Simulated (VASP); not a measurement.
# Zone-centre vibrations of cubic BN

Qingsongite (BN), cubic, space group F4̄3m (No. 216), a = 3.644 Å. The modes were computed with RPBE in VASP, at the computed lattice constants. Each line is drawn with a width of 8 cm⁻¹, chosen for the plot; the lines are those of transverse modes, and the longitudinal ones of polar modes lie higher.

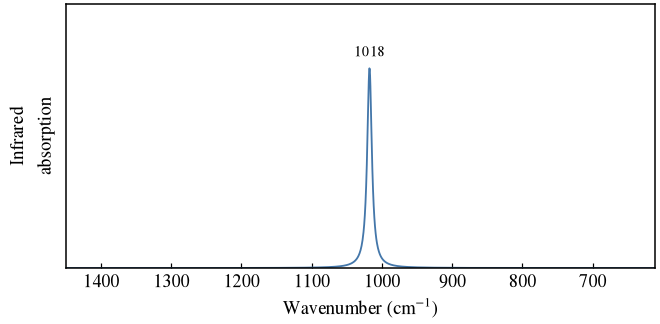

With two atoms in the primitive cell there are 3 optical modes. The two transverse ones lie at 1017.6 cm⁻¹; the longitudinal one is lifted by its electric field.

Measured cost: 56 s on 8 MPI ranks of AMD EPYC 7R43 (Zen 3), shared host (VASP, DFPT phonons and dielectric response, RPBE, BN, 2 atoms, k-mesh 14×14×14, cutoff 520 eV).
